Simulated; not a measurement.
# CdS (Hawleyite, F-43m): from the cell to its phonons, part 2 of 2

Task: relax CdS (Hawleyite, F-43m), then find its harmonic phonons.

DFT PBE, scalar-relativistic, plane waves, PAW.

So far. Step 3 (Tight relaxation): The forces vanish by symmetry and the pressure is 0.006 GPa, within the tolerances set. The cell now holds 26.02 Å³/atom. The relaxed cell has a = 5.926 Å (conventional setting).

### 4. Linear response at the zone centre

The zone centre is the only wavevector solved here; it holds the modes that light can see, as far as symmetry allows. The response to a homogeneous field gives the Born charges and the dielectric tensor.

Contents of input.yaml:

```yaml
crystal:
  lattice:
    - [0.0, 2.9632110722, 2.9632110722]
    - [2.9632110722, 0.0, 2.9632110722]
    - [2.9632110722, 2.9632110722, 0.0]
  atoms:
    - { symbol: Cd, position: [0.0, 0.0, 0.0] }
    - { symbol: S, position: [0.25, 0.25, 0.25] }
kpoints:
  mp_grid: { grid: [8, 8, 8] }
hamiltonian:
  xc: pbe
scf:
  occupations: { method: fixed }
output:
  eigenvalues: true
phonons:
  method: dfpt
  dielectric: true
  rigid_motions: translations
```

On the command line:

```
> dft run input.yaml --threads 4 --pin off --max-ram 7168MiB --backend cpu --events-out ev --progress --plain --runs-dir out
```

Numbers of over 12 decimals in the logs are rounded to 6 here.

The program printed:

```text
[...]
Crystal: 2 atoms, lattice volume = 52.038 Å³
Basis set: ecut = 420 eV, 965 PW (Γ), exchange–correlation on 60×60×60 points (8 copies of the dense FFT grid, shifted against one another)
Bands: 17, of which v1, the nominal top of the filled ones, is band 13 counted from 1 (12 counted from 0)
Symmetry: 24 space group operations
k-points: 95 of 512 (irreducible under 4 space group operations, time reversal used)
[...]
SCF iter   1: F=—  HF=-9157.827781 eV  |F-HF|=—  |Δ(HF+E_count)|=         —  Δρ=5.98e-4  dr2=3.06e-4  ethr=1.77e-3  ⟨swp⟩=4.9  Hψ=6926  notcnv=0  defer=186
[...]
SCF iter   7: F=-9157.828470 eV  HF=-9157.828470 eV  |F-HF|=7.46e-11  |Δ(HF+E_count)|=   2.08e-9  Δρ=1.93e-7  dr2=1.72e-11  ethr=1.00e-12  ⟨swp⟩=6.4  Hψ=9618  notcnv=0
SCF 1 converged in 7 iterations: F = -9157.828470 eV  dr2 = 1.72e-11
[...]
DFPT response loops at Γ: preconditioner auto → none (the input reference at scf.mixing.eps_inf says where Resta's filter doesn't serve); β = 0.50; Broyden in place of MSR1
── the response to a field inside a basis, on 10×10×10 k-points: an SCF that follows is theirs, and a resumed run solves both again ──
Bands: 14, of which v1, the nominal top of the filled ones, is band 13 counted from 1 (12 counted from 0)
k-points: 110
[...]
Eigensolver: Dense (110 Hₖ)
SCF iter   1: F=—  HF=-9157.826916 eV  |F-HF|=—  |Δ(HF+E_count)|=         —  Δρ=3.14e-4  dr2=8.27e-6  ethr=1.00e-1
[...]
SCF iter   4: F=-9157.826922 eV  HF=-9157.826922 eV  |F-HF|=1.06e-8  |Δ(HF+E_count)|=   3.05e-8  Δρ=9.29e-6  dr2=3.10e-8  ethr=1.72e-9
SCF 1 converged in 4 iterations: F = -9157.826922 eV  dr2 = 3.10e-8
[...]
WARN: field response: ε∞ stands inside a basis, on 10×10×10 points; the force constants stand on the 8×8×8 k-mesh, whose period is 11.19 times the interband length at k = (0.0000, 0.0000, 0.0000), direct gap 1.042 eV, under 14: take them and everything formed from them as unconverged, and compare with a denser kpoints.mp_grid
SCF converged after 7 iterations
Free energy (F): -9157.828470 eV
[...]
Internal energy: -9157.828470 eV  (E = F + TS)
E sigma→0 (E₀):  -9157.828470 eV
Fermi energy:    6.254904 eV
[...]
--- Band table (eV; the first three rows and the last of 95) ---
  k-point 0: bands = [... 9 lower, -0.8898, 6.2549, 6.2549, 6.2549, 7.2966, 12.7865, 12.7865, 12.7865]
  k-point 1: bands = [... 9 lower, -0.8906, 5.2626, 6.1442, 6.1442, 8.1293, 12.5144, 12.9722, 12.9722]
  k-point 2: bands = [... 9 lower, -0.8858, 3.8771, 5.8940, 5.8940, 8.9297, 12.4743, 13.2632, 13.2632]
  k-point 94: bands = [... 9 lower, -0.3339, 2.5808, 4.1965, 4.2344, 11.4729, 11.6912, 13.3830, 14.2913]
--- Phonons (Γ-DFPT): 2 representative perturbations + reference, on 95 of 512 k-points (Σ response iterations 6) ---
  k mesh reduced under 4 symmetry operations, with k and −k counted as one. Each operation leaves every solved perturbation unchanged. A smaller set is not considered because the run solves the response to a homogeneous field
  ASR residual: 1.107e-4 → 0.000e0 eV/Å²; symmetrization residual: 2.606e-6 eV/Å²
  ASR residual per site (eV/Å²): 1.02e-4 1.11e-4
  Γ frequencies (cm⁻¹): 0.00 0.00 0.00 216.02 216.02 216.02
  ε∞ (high-frequency dielectric tensor):
        6.242777     0.000000     0.000000
        0.000000     6.242777     0.000000
        0.000000     0.000000     6.242777
  ε⁰ (static dielectric tensor: ions relaxed, cell fixed):
       10.285867     0.000000    -0.000000
        0.000000    10.285867     0.000000
       -0.000000     0.000000    10.285867
  ε⁰ − ε∞ (ionic part):
        4.043090     0.000000    -0.000000
        0.000000     4.043090     0.000000
       -0.000000     0.000000     4.043090
  softest optical mode at Γ: 216.02 cm⁻¹; the repairs (sum rule, projections) moved no ω² at Γ by more than (1.04 cm⁻¹)²
  Born effective charges Z* (e; rows j = field, columns β = displacement):
    site 0:
         2.23096    0.00000   -0.00000
         0.00000    2.23096    0.00000
        -0.00000    0.00000    2.23096
    site 1:
        -2.23096   -0.00000    0.00000
        -0.00000   -2.23096   -0.00000
         0.00000   -0.00000   -2.23096
  Z* charge neutrality: 2.174e-4 e pre-enforcement
  solved inside a basis spanned on kpoints, on 10×10×10 k-points transformed towards the longest dipole: ε∞ is read to err by 1.6e-2, Z* by 2.1e-2 e (field_mesh: kpoints solves on kpoints); Z* is corrected for what the basis lacks
  optical modes at Γ without the LO–TO term, one row a degenerate level:
      ω (cm⁻¹)  modes    IR ((D/Å)²/amu)
        216.02      3            13.8094
  optical modes at Γ + LO–TO along q̂ = [1.0000, 0.0000, 0.0000]:
      ω (cm⁻¹)  modes    IR ((D/Å)²/amu)
        216.02      2             9.2062
        277.28      1             4.6031
  optical modes at Γ + LO–TO along q̂ = [0.0000, 1.0000, 0.0000]:
      ω (cm⁻¹)  modes    IR ((D/Å)²/amu)
        216.02      2             9.2062
        277.28      1             4.6031
  optical modes at Γ + LO–TO along q̂ = [0.0000, 0.0000, 1.0000]:
      ω (cm⁻¹)  modes    IR ((D/Å)²/amu)
        216.02      2             9.2062
        277.28      1             4.6031
```

It took 25 s on 4 threads of AMD EPYC 7R43, shared host; peak memory 0.72 GiB; 89 s of CPU time.

This step gave:

```yaml
sum_rule_residual_before_enforcement: 1.11e-4 eV/Å²
miss_of_the_charge_sum_rule: 2.17e-4 e
estimated_error_of_the_dielectric_tensor: 0.01631
estimated_error_of_the_born_charges: 0.02053 e
point_group: -43m
highest_optical_mode_at_the_zone_centre_no_lo_to_term: 216.0 cm⁻¹
lowest_optical_zone_centre_mode: 216.0 cm⁻¹
mean_high_frequency_dielectric_constant: 6.243
largest_born_charge_third_of_the_trace: 2.231 e
mean_static_dielectric_constant: 10.29
top_of_the_zone_centre_spectrum_with_the_field: 277.3 cm⁻¹
```

Without the LO-TO term. Patterns of degenerate modes are one choice out of their space. The modes at Γ (shares of kinetic energy by element, %):

```csv
mode,frequency (cm⁻¹),symmetry,Cd %,S %
1,0.0,acoustic,78,22
2,0.0,acoustic,78,22
3,0.0,acoustic,78,22
4,216.0,T2,22,78
5,216.0,T2,22,78
6,216.0,T2,22,78
```

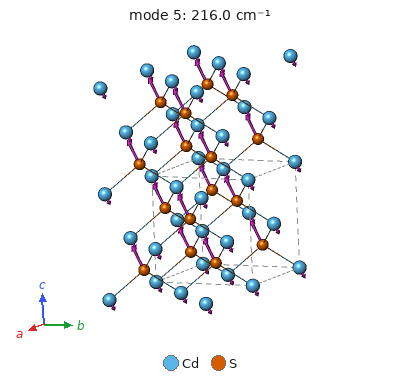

Displacement patterns of mode 5 at Γ; arrows are exaggerated. Bonds to atoms that aren't drawn are left out. 2×1×2 conventional cells are drawn. Some periodic images of atoms are drawn too.

Optical modes at the zone centre, without and with the macroscopic field of the longitudinal modes; each column is sorted by frequency, so a row need not hold one and the same mode. Modes with and without the field, by row:

```csv
rank among optical modes,no field (cm⁻¹),"q along (1, 0, 0) (cm⁻¹)"
1,216,216
2,216,216
3,216,277.3
```

Born charge (rows field, columns displacement) (e), principal values of the symmetric part by kind of site:

```csv
atom,atoms with these values,low,middle,high,mean
Cd1,1,2.23,2.23,2.23,2.23
S2,1,-2.23,-2.23,-2.23,-2.23
```

In full for Cd1:

```
2.23 0.00 0.00
0.00 2.23 0.00
0.00 0.00 2.23
```

High-frequency dielectric tensor:

```
6.24 0.00 0.00
0.00 6.24 0.00
0.00 0.00 6.24
```

Static dielectric tensor (ions relaxed, fixed cell):

```
10.29  0.00  0.00
 0.00 10.29  0.00
 0.00  0.00 10.29
```

Transverse modes. Lines of the infrared spectrum (strongest = 100):

```csv
position (cm⁻¹),label,relative intensity
216,T2,100
```

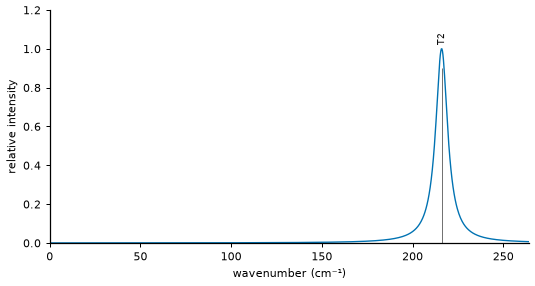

The infrared spectrum, broadened with Lorentzians of width 8 cm⁻¹; bars mark the lines.

Before it was imposed, the acoustic sum rule was missed by 1.1e-4 eV/Å² and the charge sum rule by 2.2e-4 e. Small misses are needed for a sound result but don't prove that mesh and cutoff are converged. The lowest optical mode is real, 216 cm⁻¹.

The log warns of the k mesh: “the force constants stand on the 8×8×8 k-mesh, whose period is 11.19 times the interband length at k = (0.0000, 0.0000, 0.0000), direct gap 1.042 eV, under 14: take them and everything formed from them as unconverged”.

### 5. What came out

```
space group after relaxation (within 0.01 Å)            : F-43m
volume per atom                                         : 26.0 Å³
gap on the k-mesh                                       : 1.04 eV
highest optical mode at the zone centre (no LO-TO term) : 216 cm⁻¹
top of the zone-centre spectrum with the field          : 277 cm⁻¹
lowest optical zone-centre mode                         : 216 cm⁻¹
mean high-frequency dielectric constant                 : 6.24
mean static dielectric constant                         : 10.3
largest Born charge (third of the trace)                : 2.23 e
imaginary modes at Γ (the only wavevector solved)       : none
```

**Reading.** The structure is stable against zone-centre distortions, since no mode there is imaginary; other wavevectors were not solved, so zone-boundary instabilities are untested. Without the field, the optical modes at Γ form one degenerate level at 216 cm⁻¹. No dispersion was computed. The highest mode in this list at Γ, 216.0 cm⁻¹, is mostly motion of S (78 % of the kinetic energy). With the macroscopic field of the longitudinal modes the top of the zone-centre spectrum lies at 277 cm⁻¹, against 216 cm⁻¹ without it. Lattice motion raises the mean dielectric constant from 6.243 to 10.29. The strongest infrared line is at 216 cm⁻¹. With the field response the log warns that the k mesh is coarse for the force constants too, so the frequencies may not be converged. These are harmonic frequencies at zero temperature: anharmonic shifts, linewidths and thermal expansion are left out.

[Logs are printed without paths, hosts, clocks, repeated set-up lines and the standing remarks that a program may print on its own settings, such as how far it seeks lower states.]

[Hosts, paths, dates, database ids (printed as entryN), source tags and the programs' standing remarks are cut or masked in the printed files.]
